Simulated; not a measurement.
Run report: C₂H₆OSSi, molecular dynamics (part 1 of 2)

C₂H₆OSSi, SMILES C=C(S)O[SiH3], computed with UKS PBE/6-31G*.

The geometry comes from this level: PBE0-D4/def2-TZVP. Figures and captions count atoms from 1; the log counts them from 0 in places.

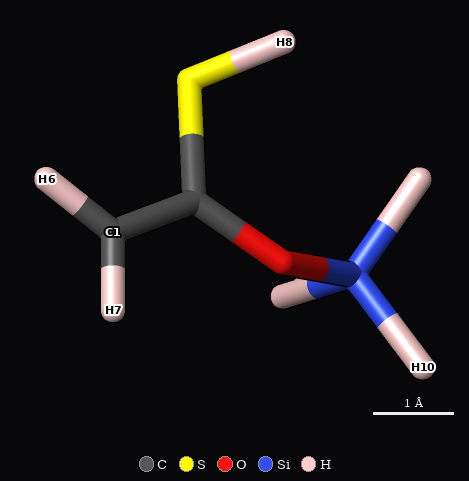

The starting structure (stick view, seen at a tilt; atoms are numbered from 1 in the order of the input). Bond lengths as drawn: C–C 1.33 Å, C–H 1.08 Å, C–O 1.35 Å, C–S 1.77 Å, H–S 1.35 Å, H–Si 1.48 Å and O–Si 1.67 Å.

## Input
```yaml
crystal:
  periodic: [false, false, false]
  atoms:
    - {symbol: C, position_ang: [-0.809253, 1.790250, 0.775019]}
    - {symbol: C, position_ang: [-0.289880, 0.821368, 0.029964]}
    - {symbol: S, position_ang: [-0.816980, 0.579277, -1.643511]}
    - {symbol: O, position_ang: [0.605620, -0.058427, 0.525624]}
    - {symbol: Si, position_ang: [0.706346, -1.677775, 0.145825]}
    - {symbol: H, position_ang: [-1.464467, 2.527351, 0.336091]}
    - {symbol: H, position_ang: [-0.570490, 1.849869, 1.829350]}
    - {symbol: H, position_ang: [0.414860, 0.541673, -2.184421]}
    - {symbol: H, position_ang: [1.288675, -1.888336, -1.202156]}
    - {symbol: H, position_ang: [1.625518, -2.216274, 1.173559]}
    - {symbol: H, position_ang: [-0.624450, -2.325976, 0.235156]}
basis:
  gaussian: {orbitals: "6-31G*"}
magnetization: {spin_polarized: true, initial_magnetization: 0}
hamiltonian: {xc: {name: PBE}}
md: {timestep: 1 fs, n_steps: 30, ensemble: nve, temperature: 300, initial_velocities: maxwell_boltzmann, seed: 796}
```

Hardware: 4 threads of Arm Neoverse V1, 23 GiB of memory available, shared host.

Launched with:
```bash
dft run in.yaml --threads 4 --pin off --events-out ev --progress --plain --max-ram 10444MiB
```

## Output
```
Functional definition: PBE
  name "PBE"
  cite "Perdew, Burke & Ernzerhof, Phys. Rev. Lett. 77, 3865 (1996) doi:10.1103/PhysRevLett.77.3865"
  parent pbe
  parameter kappa = 0.804
  parameter beta = 0.06672455060314922
  exchange = pbe_x(kappa = kappa, mu = beta*pi^2/3)
  correlation = pbe_c(beta = beta)
1149 factors; their error is unknown
mean field evaluation 1: about -22909.3201 eV, gradient 4.1e1 eV
mean field evaluation 2: about -22881.5955 eV, gradient 8.5e1 eV
mean field evaluation 4: about -22916.1261 eV, gradient 1.0e1 eV
mean field evaluation 8: about -22916.6082 eV, gradient 3.2e-1 eV
mean field evaluation 16: about -22916.5184 eV, gradient 1.9e-4 eV
mean field -22916.51837638 eV, -842.1665169578 hartree, gradient 2.3e-5 eV, S^2 0.000000; 0 other end points of the search recorded, 0 dependent functions left out
the calculation of the forces begins
reference -22916.51841216 eV, -842.1665182728 hartree; 28, 28 occupied and 67, 67 virtual orbitals, 1149 factors
md step     0: t =     0.00 fs  T =   300.0 K  F+E_penalty+E_count = -22916.51837638 eV  E_kin = 0.349002 eV  conserved = -22916.16937438 eV  (31 SCF iters)
these checks for a lower state are left out or cut short: starts, cluster_reference, orbital_swaps, neighbouring_geometries, increment
1149 factors; their error is unknown
mean field -22916.48977126 eV, -842.1654657391 hartree, gradient 1.1e-5 eV, S^2 0.000000; 0 other end points of the search recorded, 0 dependent functions left out
the calculation of the forces begins
reference -22916.48980700 eV, -842.1654670525 hartree; 28, 28 occupied and 67, 67 virtual orbitals, 1149 factors
md step     1: t =     1.00 fs  T =   276.6 K  F+E_penalty+E_count = -22916.48977126 eV  E_kin = 0.321815 eV  conserved = -22916.16795643 eV  (34 SCF iters)
[... from here on the SCF iterations and repeated set-up lines of each step are left out, up to the last step ...]
md step     2: t =     2.00 fs  T =   248.0 K  F+E_penalty+E_count = -22916.45422220 eV  E_kin = 0.288497 eV  conserved = -22916.16572542 eV  (34 SCF iters)
md step     3: t =     3.00 fs  T =   239.1 K  F+E_penalty+E_count = -22916.44387245 eV  E_kin = 0.278156 eV  conserved = -22916.16571683 eV  (34 SCF iters)
md step     4: t =     4.00 fs  T =   250.5 K  F+E_penalty+E_count = -22916.45913688 eV  E_kin = 0.291366 eV  conserved = -22916.16777071 eV  (34 SCF iters)
md step     5: t =     5.00 fs  T =   259.0 K  F+E_penalty+E_count = -22916.47036886 eV  E_kin = 0.301348 eV  conserved = -22916.16902090 eV  (33 SCF iters)
md step     6: t =     6.00 fs  T =   248.2 K  F+E_penalty+E_count = -22916.45725378 eV  E_kin = 0.288751 eV  conserved = -22916.16850241 eV  (34 SCF iters)
md step     7: t =     7.00 fs  T =   222.1 K  F+E_penalty+E_count = -22916.42551021 eV  E_kin = 0.258364 eV  conserved = -22916.16714590 eV  (34 SCF iters)
md step     8: t =     8.00 fs  T =   196.9 K  F+E_penalty+E_count = -22916.39504289 eV  E_kin = 0.229045 eV  conserved = -22916.16599768 eV  (34 SCF iters)
md step     9: t =     9.00 fs  T =   187.2 K  F+E_penalty+E_count = -22916.38347169 eV  E_kin = 0.217755 eV  conserved = -22916.16571647 eV  (34 SCF iters)
md step    10: t =    10.00 fs  T =   196.6 K  F+E_penalty+E_count = -22916.39520784 eV  E_kin = 0.228768 eV  conserved = -22916.16644007 eV  (35 SCF iters)
md step    11: t =    11.00 fs  T =   216.0 K  F+E_penalty+E_count = -22916.41906562 eV  E_kin = 0.251286 eV  conserved = -22916.16777987 eV  (34 SCF iters)
md step    12: t =    12.00 fs  T =   228.3 K  F+E_penalty+E_count = -22916.43453628 eV  E_kin = 0.265538 eV  conserved = -22916.16899837 eV  (34 SCF iters)
md step    13: t =    13.00 fs  T =   219.3 K  F+E_penalty+E_count = -22916.42418593 eV  E_kin = 0.255159 eV  conserved = -22916.16902663 eV  (34 SCF iters)
md step    14: t =    14.00 fs  T =   191.5 K  F+E_penalty+E_count = -22916.38997663 eV  E_kin = 0.222759 eV  conserved = -22916.16721729 eV  (34 SCF iters)
md step    15: t =    15.00 fs  T =   167.5 K  F+E_penalty+E_count = -22916.36014753 eV  E_kin = 0.194908 eV  conserved = -22916.16523995 eV  (33 SCF iters)
md step    16: t =    16.00 fs  T =   169.5 K  F+E_penalty+E_count = -22916.36303285 eV  E_kin = 0.197132 eV  conserved = -22916.16590036 eV  (34 SCF iters)
md step    17: t =    17.00 fs  T =   189.7 K  F+E_penalty+E_count = -22916.38908459 eV  E_kin = 0.220721 eV  conserved = -22916.16836345 eV  (34 SCF iters)
md step    18: t =    18.00 fs  T =   200.2 K  F+E_penalty+E_count = -22916.40236256 eV  E_kin = 0.232906 eV  conserved = -22916.16945663 eV  (34 SCF iters)
md step    19: t =    19.00 fs  T =   185.7 K  F+E_penalty+E_count = -22916.38455775 eV  E_kin = 0.216017 eV  conserved = -22916.16854086 eV  (34 SCF iters)
md step    20: t =    20.00 fs  T =   154.8 K  F+E_penalty+E_count = -22916.34707148 eV  E_kin = 0.180055 eV  conserved = -22916.16701630 eV  (35 SCF iters)
md step    21: t =    21.00 fs  T =   125.8 K  F+E_penalty+E_count = -22916.31235310 eV  E_kin = 0.146402 eV  conserved = -22916.16595083 eV  (35 SCF iters)
md step    22: t =    22.00 fs  T =   112.9 K  F+E_penalty+E_count = -22916.29698894 eV  E_kin = 0.131323 eV  conserved = -22916.16566571 eV  (34 SCF iters)
md step    23: t =    23.00 fs  T =   119.8 K  F+E_penalty+E_count = -22916.30550096 eV  E_kin = 0.139310 eV  conserved = -22916.16619067 eV  (35 SCF iters)
md step    24: t =    24.00 fs  T =   139.4 K  F+E_penalty+E_count = -22916.32955101 eV  E_kin = 0.162138 eV  conserved = -22916.16741304 eV  (35 SCF iters)
md step    25: t =    25.00 fs  T =   156.1 K  F+E_penalty+E_count = -22916.35035764 eV  E_kin = 0.181542 eV  conserved = -22916.16881561 eV  (33 SCF iters)
md step    26: t =    26.00 fs  T =   153.6 K  F+E_penalty+E_count = -22916.34790080 eV  E_kin = 0.178725 eV  conserved = -22916.16917611 eV  (34 SCF iters)
md step    27: t =    27.00 fs  T =   130.6 K  F+E_penalty+E_count = -22916.31945417 eV  E_kin = 0.151964 eV  conserved = -22916.16748969 eV  (34 SCF iters)
md step    28: t =    28.00 fs  T =   108.7 K  F+E_penalty+E_count = -22916.29168639 eV  E_kin = 0.126416 eV  conserved = -22916.16526996 eV  (34 SCF iters)
md step    29: t =    29.00 fs  T =   112.8 K  F+E_penalty+E_count = -22916.29677455 eV  E_kin = 0.131265 eV  conserved = -22916.16550928 eV  (34 SCF iters)
these checks for a lower state are left out or cut short: starts, cluster_reference, orbital_swaps, neighbouring_geometries, increment
1149 factors; their error is unknown
mean field -22916.33155942 eV, -842.1596515611 hartree, gradient 1.5e-5 eV, S^2 0.000000; 0 other end points of the search recorded, 0 dependent functions left out
the calculation of the forces begins
reference -22916.33159575 eV, -842.1596528963 hartree; 28, 28 occupied and 67, 67 virtual orbitals, 1149 factors
1149 factors; their error is unknown
mean field evaluation 256: about -22916.4185 eV, gradient 1.2e0 eV
mean field -22916.33155942 eV, -842.1596515611 hartree, gradient 1.6e-5 eV, S^2 0.000000; 1 other end points of the search recorded, 0 dependent functions left out
the calculation of the forces begins
reference -22916.33159575 eV, -842.1596528963 hartree; 28, 28 occupied and 67, 67 virtual orbitals, 1149 factors
md step    30: t =    30.00 fs  T =   140.8 K  F+E_penalty+E_count = -22916.33155942 eV  E_kin = 0.163832 eV  conserved = -22916.16772775 eV  (32 SCF iters)
```

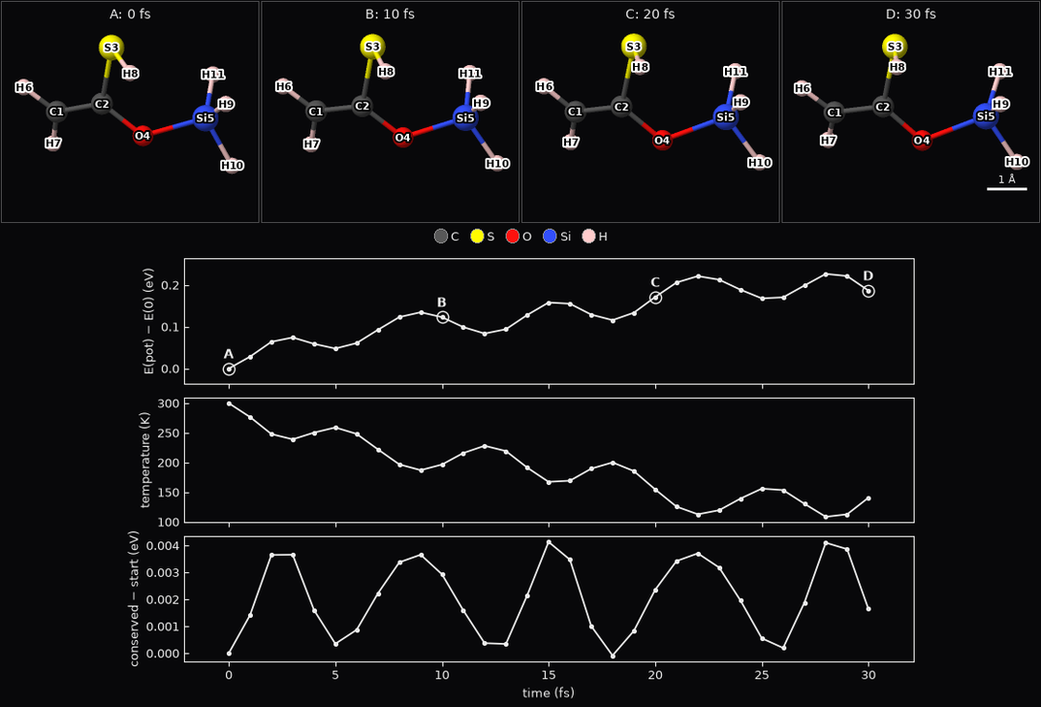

Frames of the molecular dynamics (ball-and-stick, seen at a tilt) above the curves, on which the letters mark them. The trajectory kept here has 31 frames over 30 fs. The temperature starts at 300 K, ranges from 109 to 300 K and averages 148 K over the second half. The potential energy ends 0.187 eV above its first value. The conserved quantity stays within 0.0042 eV. After an unweighted best fit of the last frame on the first, the root-mean-square displacement is 0.18 Å, and H8 has moved furthest (0.30 Å).

```
Total energy: -22916.33159575 eV, -842.1596528963 hartree
Atom 0 at    -0.778465     1.890517     0.733721 Å, force     0.253728    -0.966984    -0.074836 eV/Å
Atom 1 at    -0.241926     0.819120     0.090209 Å, force    -0.667351     1.076475    -0.070025 eV/Å
Atom 2 at    -0.826306     0.510717    -1.660534 Å, force    -0.554027    -0.238051     1.411709 eV/Å
Atom 3 at     0.593734    -0.048691     0.741739 Å, force    -0.423830    -0.994908    -1.211622 eV/Å
Atom 4 at     0.694264    -1.666286     0.059909 Å, force     0.359798     0.588631     0.509025 eV/Å
Atom 5 at    -1.371980     2.638991     0.235235 Å, force    -0.270964     0.160720    -0.364459 eV/Å
Atom 6 at    -0.693047     1.964048     1.815779 Å, force     0.327039     0.103630     0.222416 eV/Å
Atom 7 at     0.244028     0.883519    -2.342801 Å, force     1.036971     0.218351    -0.443942 eV/Å
Atom 8 at     1.296423    -1.707284    -1.288548 Å, force     0.180418     0.093090    -0.278225 eV/Å
Atom 9 at     1.639885    -2.304439     1.004537 Å, force     0.149272    -0.086981     0.228719 eV/Å
Atom 10 at    -0.562015    -2.448557     0.042648 Å, force    -0.391053     0.046026     0.071241 eV/Å
Dipole moment:     0.085273    -0.020532    -0.123799 e Å
```

## Trajectory as extended XYZ (Å, eV, eV/Å), 31 frames, from step=0 to step=30
```
11
Properties=species:S:1:pos:R:3:forces:R:3 step=0 time_fs=0.0 energy=-22916.51838 temperature=300.0
C    -0.8093    1.7902    0.7750   -0.2653   0.5156   0.3905
C    -0.2899    0.8214    0.0300    0.0625  -0.2573  -0.2768
S    -0.8170    0.5793   -1.6435   -0.6104  -0.0544  -0.4884
O     0.6056   -0.0584    0.5256    0.5326   0.4055   0.5557
Si    0.7063   -1.6778    0.1458   -0.0282  -0.5484  -0.1544
H    -1.4645    2.5274    0.3361   -0.2148   0.2960  -0.1135
H    -0.5705    1.8499    1.8294    0.0495   0.0387   0.3679
H     0.4149    0.5417   -2.1844    0.4010   0.0015  -0.2201
H     1.2887   -1.8883   -1.2022    0.1336  -0.1059  -0.2500
H     1.6255   -2.2163    1.1736    0.1660  -0.1062   0.1704
H    -0.6244   -2.3260    0.2352   -0.2264  -0.1850   0.0189
11
Properties=species:S:1:pos:R:3:forces:R:3 step=1 time_fs=1.0 energy=-22916.48977 temperature=276.6
C    -0.8093    1.7882    0.7718   -0.4691   0.9347   0.4770
C    -0.2799    0.8247    0.0314   -0.0954  -0.3500  -0.4533
S    -0.8175    0.5767   -1.6450   -1.3385  -0.0318  -0.0413
O     0.6015   -0.0613    0.5346    0.6467   0.4407   0.5841
Si    0.7067   -1.6758    0.1436   -0.1080  -0.6404  -0.1208
H    -1.4739    2.5357    0.3419    0.0027   0.0316  -0.0654
H    -0.5654    1.8635    1.8256    0.0485  -0.0172   0.3294
H     0.3831    0.5577   -2.1827    1.1898  -0.0119  -0.5773
H     1.2840   -1.8677   -1.2096    0.1303  -0.1256  -0.2394
H     1.6305   -2.2314    1.1656    0.1019  -0.0573   0.1064
H    -0.6363   -2.3123    0.2348   -0.1090  -0.1727   0.0007
11
Properties=species:S:1:pos:R:3:forces:R:3 step=2 time_fs=2.0 energy=-22916.45422 temperature=248.0
C    -0.8098    1.7869    0.7690   -0.6098   1.2899   0.6224
C    -0.2701    0.8277    0.0325   -0.2645  -0.3944  -0.5783
S    -0.8183    0.5741   -1.6465   -1.7748  -0.0349   0.2900
O     0.5979   -0.0639    0.5439    0.7464   0.4637   0.6014
Si    0.7070   -1.6740    0.1413   -0.1702  -0.7473  -0.1121
H    -1.4833    2.5444    0.3471    0.2099  -0.2169  -0.0214
H    -0.5598    1.8770    1.8250    0.0190  -0.0788   0.1880
H     0.3627    0.5736   -2.1865    1.6859   0.0007  -0.8161
H     1.2806   -1.8483   -1.2193    0.1066  -0.1373  -0.1792
H     1.6365   -2.2472    1.1587    0.0200   0.0038   0.0242
H    -0.6492   -2.3004    0.2344    0.0314  -0.1485  -0.0189
11
Properties=species:S:1:pos:R:3:forces:R:3 step=3 time_fs=3.0 energy=-22916.44387 temperature=239.1
C    -0.8108    1.7867    0.7667   -0.6277   1.4886   0.7875
C    -0.2604    0.8305    0.0331   -0.4472  -0.3807  -0.6347
S    -0.8197    0.5715   -1.6479   -1.6543  -0.0465   0.3728
O     0.5946   -0.0662    0.5536    0.8261   0.4781   0.6034
Si    0.7073   -1.6725    0.1390   -0.2108  -0.8468  -0.1343
H    -1.4907    2.5511    0.3520    0.3429  -0.3755  -0.0150
H    -0.5540    1.8897    1.8262   -0.0274  -0.1408   0.0038
H     0.3584    0.5895   -2.1981    1.6239   0.0221  -0.8054
H     1.2782   -1.8302   -1.2308    0.0681  -0.1439  -0.0813
H     1.6427   -2.2628    1.1521   -0.0642   0.0678  -0.0587
H    -0.6619   -2.2898    0.2338    0.1707  -0.1225  -0.0381
11
Properties=species:S:1:pos:R:3:forces:R:3 step=4 time_fs=4.0 energy=-22916.45914 temperature=250.5
C    -0.8123    1.7877    0.7650   -0.5024   1.4799   0.9127
C    -0.2511    0.8329    0.0332   -0.6433  -0.3086  -0.6150
S    -0.8216    0.5688   -1.6492   -1.0151  -0.0406   0.2081
O     0.5919   -0.0682    0.5637    0.8816   0.4882   0.5861
Si    0.7075   -1.6713    0.1366   -0.2306  -0.9185  -0.1843
H    -1.4949    2.5541    0.3568    0.3689  -0.4068  -0.0591
H    -0.5485    1.9010    1.8274   -0.0746  -0.1944  -0.1541
H     0.3697    0.6057   -2.2175    1.0417   0.0266  -0.5469
H     1.2764   -1.8135   -1.2430    0.0230  -0.1481   0.0349
H     1.6482   -2.2779    1.1449   -0.1367   0.1255  -0.1273
H    -0.6728   -2.2804    0.2329    0.2873  -0.1031  -0.0551
11
Properties=species:S:1:pos:R:3:forces:R:3 step=5 time_fs=5.0 energy=-22916.47037 temperature=259.0
C    -0.8141    1.7898    0.7640   -0.2477   1.2600   0.9503
C    -0.2424    0.8351    0.0329   -0.8464  -0.1900  -0.5236
S    -0.8239    0.5662   -1.6505   -0.1591  -0.0069  -0.0735
O     0.5897   -0.0700    0.5741    0.9097   0.4976   0.5459
Si    0.7076   -1.6704    0.1342   -0.2330  -0.9478  -0.2524
H    -1.4955    2.5532    0.3611    0.2847  -0.3078  -0.1509
H    -0.5437    1.9105    1.8272   -0.1088  -0.2303  -0.2337
H     0.3909    0.6221   -2.2420    0.2415   0.0033  -0.1714
H     1.2749   -1.7982   -1.2549   -0.0201  -0.1515   0.1484
H     1.6525   -2.2917    1.1364   -0.1866   0.1691  -0.1706
H    -0.6811   -2.2720    0.2314    0.3658  -0.0957  -0.0687
11
Properties=species:S:1:pos:R:3:forces:R:3 step=6 time_fs=6.0 energy=-22916.45725 temperature=248.2
C    -0.8162    1.7929    0.7638    0.0914   0.8737   0.8758
C    -0.2343    0.8371    0.0321   -1.0439  -0.0468  -0.3749
S    -0.8261    0.5636   -1.6517    0.6207   0.0458  -0.3346
O     0.5880   -0.0714    0.5849    0.9092   0.5085   0.4806
Si    0.7077   -1.6698    0.1317   -0.2231  -0.9255  -0.3258
H    -1.4933    2.5494    0.3639    0.1164  -0.1096  -0.2726
H    -0.5400    1.9178    1.8247   -0.1223  -0.2422  -0.2116
H     0.4145    0.6385   -2.2682   -0.4839  -0.0389   0.1833
H     1.2732   -1.7843   -1.2654   -0.0541  -0.1550   0.2403
H     1.6549   -2.3039    1.1263   -0.2072   0.1933  -0.1824
H    -0.6858   -2.2646    0.2293    0.3970  -0.1032  -0.0782
11
Properties=species:S:1:pos:R:3:forces:R:3 step=7 time_fs=7.0 energy=-22916.42551 temperature=222.1
C    -0.8182    1.7968    0.7643    0.4398   0.4133   0.6827
C    -0.2270    0.8391    0.0310   -1.2189   0.0942  -0.1880
S    -0.8282    0.5609   -1.6531    1.1857   0.1027  -0.5065
O     0.5869   -0.0725    0.5959    0.8810   0.5209   0.3893
Si    0.7076   -1.6696    0.1291   -0.2063  -0.8485  -0.3922
H    -1.4901    2.5446    0.3641   -0.0776   0.1210  -0.3903
H    -0.5374    1.9228    1.8202   -0.1143  -0.2287  -0.0940
H     0.4334    0.6545   -2.2927   -0.9972  -0.0858   0.4468
H     1.2709   -1.7720   -1.2735   -0.0739  -0.1584   0.2966
H     1.6554   -2.3143    1.1145   -0.1960   0.1952  -0.1611
H    -0.6867   -2.2581    0.2265    0.3778  -0.1260  -0.0833
11
Properties=species:S:1:pos:R:3:forces:R:3 step=8 time_fs=8.0 energy=-22916.39504 temperature=196.9
C    -0.8198    1.8010    0.7654    0.7067   0.0000   0.3794
C    -0.2207    0.8411    0.0297   -1.3542   0.2081   0.0173
S    -0.8299    0.5583   -1.6546    1.5146   0.1525  -0.5765
O     0.5863   -0.0733    0.6072    0.8275   0.5329   0.2729
Si    0.7075   -1.6696    0.1263   -0.1870  -0.7186  -0.4403
H    -1.4876    2.5409    0.3606   -0.2172   0.2937  -0.4572
H    -0.5359    1.9256    1.8148   -0.0917  -0.1935   0.0847
H     0.4428    0.6697   -2.3129   -1.2787  -0.1263   0.6039
H     1.2680   -1.7611   -1.2789   -0.0765  -0.1609   0.3092
H     1.6540   -2.3228    1.1012   -0.1542   0.1748  -0.1092
H    -0.6841   -2.2528    0.2228    0.3107  -0.1627  -0.0843
11
Properties=species:S:1:pos:R:3:forces:R:3 step=9 time_fs=9.0 energy=-22916.38347 temperature=187.2
C    -0.8209    1.8052    0.7667    0.8239  -0.2612   0.0006
C    -0.2155    0.8434    0.0285   -1.4366   0.2766   0.2231
S    -0.8312    0.5558   -1.6563    1.6247   0.1876  -0.5509
O     0.5862   -0.0738    0.6186    0.7524   0.5415   0.1336
Si    0.7073   -1.6699    0.1234   -0.1694  -0.5436  -0.4604
H    -1.4872    2.5400    0.3526   -0.2352   0.3338  -0.4323
H    -0.5353    1.9265    1.8102   -0.0682  -0.1454   0.2659
H     0.4400    0.6838   -2.3273   -1.3473  -0.1532   0.6594
H     1.2643   -1.7518   -1.2812   -0.0615  -0.1618   0.2756
H     1.6511   -2.3296    1.0867   -0.0870   0.1352  -0.0329
H    -0.6784   -2.2490    0.2183    0.2044  -0.2095  -0.0816
```

Time and hardware: the run behind this (11 atoms in its input) took 62 s (wall time) on 4 threads of Arm Neoverse V1. The machine was shared with other jobs. The program was a development build.
